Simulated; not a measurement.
# Counting the atoms in a cell of Fe₄N

Fe₄N, cubic, space group Pm3̄m (No. 221); a = 3.787 Å. The picture shows the structure after relaxing cell and atoms with PBE.

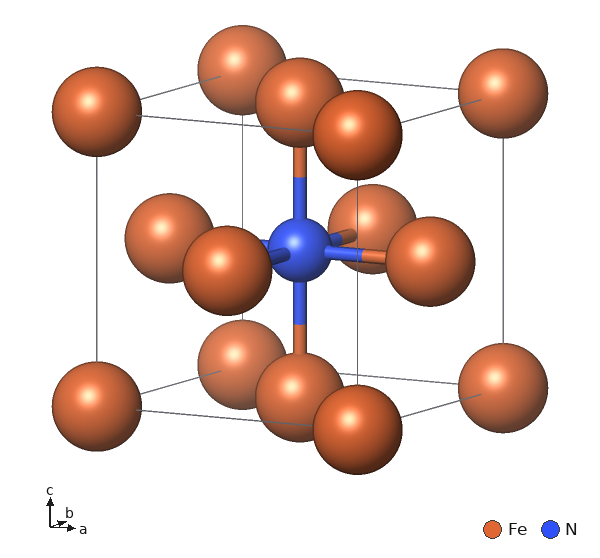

The picture shows more atoms than one cell owns: a corner is shared by eight cells, an edge by four and a face by two. That gives:

```
element        place  drawn  share of each  atoms
     Fe  at a corner      8            1/8      1
     Fe    on a face      6            1/2      3
      N       inside      1              1      1
```

So the cell holds 4 Fe and 1 N, which is one formula unit of Fe₄N.

Its volume is 54.30 Å³ and the atoms in it weigh 237.39 u, so the density is 237.39 × 1.6605 / 54.30 = 7.26 g/cm³.

Cost of the run (cell relaxation, PBE, spin-polarised, Fe4N, 5 atoms, k-mesh 8×8×8, cutoff 420 eV): 40 s of wall time on 4 threads of Arm Neoverse V1, shared host.
